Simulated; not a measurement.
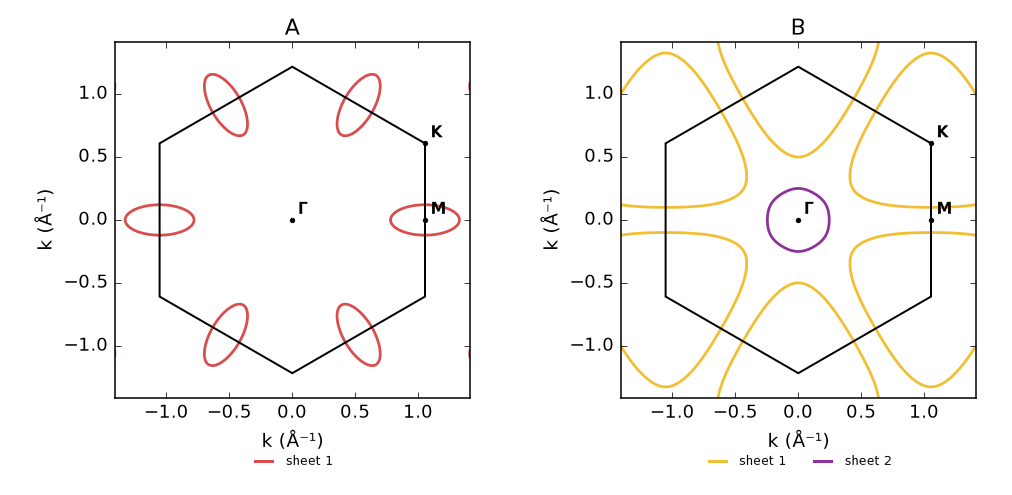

Constant-energy contours of a Sc$_{2}$CCl$_{2}$ monolayer (space group of the slab cell P-3m1) near its two band edges (0.40 eV into the valence band, 0.20 eV into the conduction band), in unknown order.

Method: DFT PBE, scalar-relativistic, plane waves, PAW; levels and slopes on a dense k mesh at the converged density. No spin polarisation. Mesh 54×54×1, interpolated with the band slopes. Unrelaxed database geometry. The cell comes from a database of computed structures, not from a measurement.

Masses come from a second pass at points close to the extrema; at the energies drawn a band may no longer be parabolic.

Question: Which panel shows the holes and which the electrons?

Answer: B shows the valence band (holes), A the conduction band (electrons).

Question: Describe the extrema and the gap.

Answer: Valence band (extrema up to 0.40 eV from the edge): one maximum at Γ, two bands meeting there, with masses of 0.45 and 1.83 mₑ for the two bands, each the same along x and y; three equivalent maxima at M, 0.29 eV below the edge, flat along one line in k (constant-energy contours there are strips), with mass 0.29 mₑ across. Band 20 forms the valence edge; band 19 meets it there.
Conduction band (extrema up to 0.20 eV from the edge): three equivalent minima at M, principal masses 0.24 and 1.38 mₑ. Band 21 forms the conduction edge.
The gap is indirect, 0.89 eV at this level of theory, which underestimates gaps and can reorder valleys that lie close.

Spin-orbit coupling, left out here, can split bands that meet at an edge and change their masses.

Cost: 55 s on 2 threads of Intel(R) Xeon(R) Platinum 8488C (Sapphire Rapids) (shared host), peak memory 0.92 GiB.
